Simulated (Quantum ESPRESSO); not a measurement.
# Migration path: V_O in HfO₂

An O vacancy in HfO₂ (P2₁/c), in a supercell of 48 atoms. A path for an O atom between two relaxed sites was found by the nudged elastic band method with three images, the highest of which climbs to the saddle (PBEsol, Quantum ESPRESSO). Points are images; the line only guides the eye.

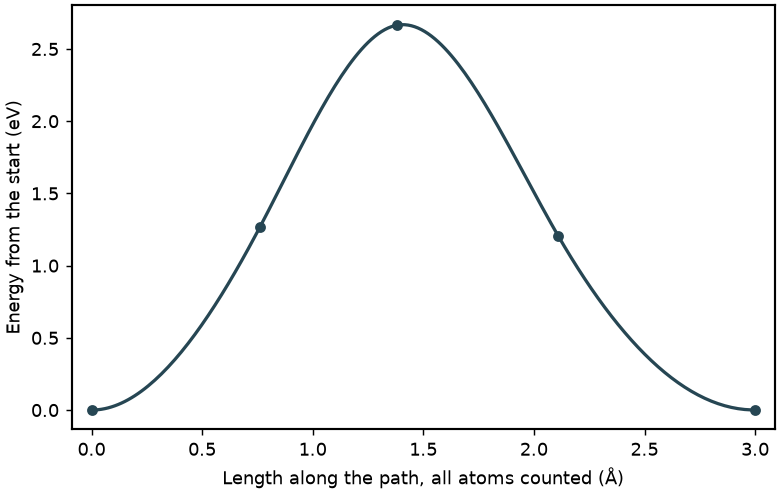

The barrier is 2.67 eV, the same both ways to within 0.01 eV. With an assumed attempt frequency of 10¹³ per second, that means less than one hop in a quarter of an hour at 800 K.

Unless a measurement is named, the values are calculated.

The run (Quantum ESPRESSO's neb.x, nudged elastic band, PBEsol, Hf16O31, 47 atoms, cutoff 489.8 eV) took 64 min on 4 MPI ranks of AMD EPYC 7571, shared host.

[This study's Quantum ESPRESSO runs used version 7.5.]
